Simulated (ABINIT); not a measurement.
# Electron bands of HfO₂

HfO₂ in the cubic space group Fm3̄m; a = 5.115 Å. The bands below were calculated in ABINIT with the LDA functional (a plane-wave cutoff of 980 eV). Dots are the computed points. Zero is the top of the valence band.

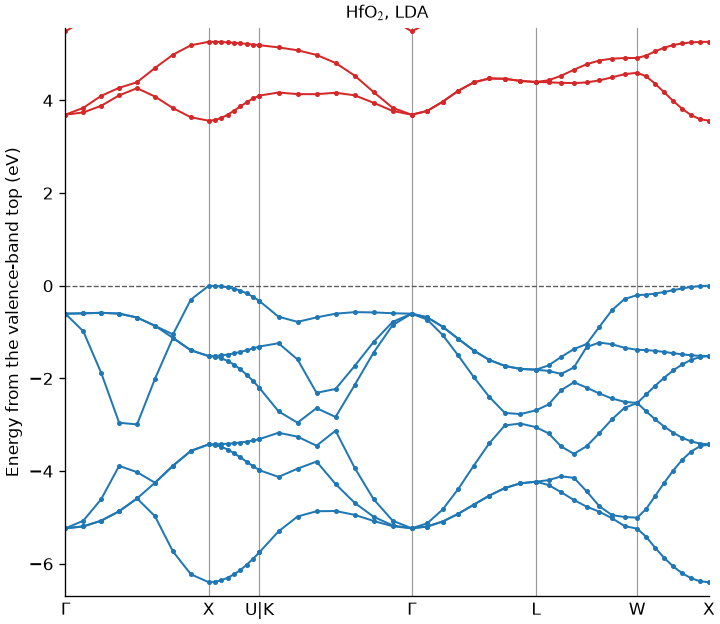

**Where on the path is the highest filled state?** At X.

**Where is the bottom of the conduction band?** At X.

**Is the gap on this path direct, and how large is it?** Direct, 3.56 eV.

Gaps from LDA tend to fall short of measured ones, often by a third or more. The run leaves out spin–orbit coupling, which for Hf splits and shifts bands noticeably.

Measured cost of this study's runs, whether or not they are used above (ABINIT, LDA, HfO2, 3 atoms, cutoff 36 Ha), all on 4 MPI ranks of Intel Xeon Platinum 8488C (Sapphire Rapids), shared host:

| run | k-mesh | wall time |
| --- | --- | --- |
| SCF | 8×8×8 | 14 s |
| bands | – | 10 s |

Each time is that of one step. Some steps read the files of earlier runs, which need not all be listed here.
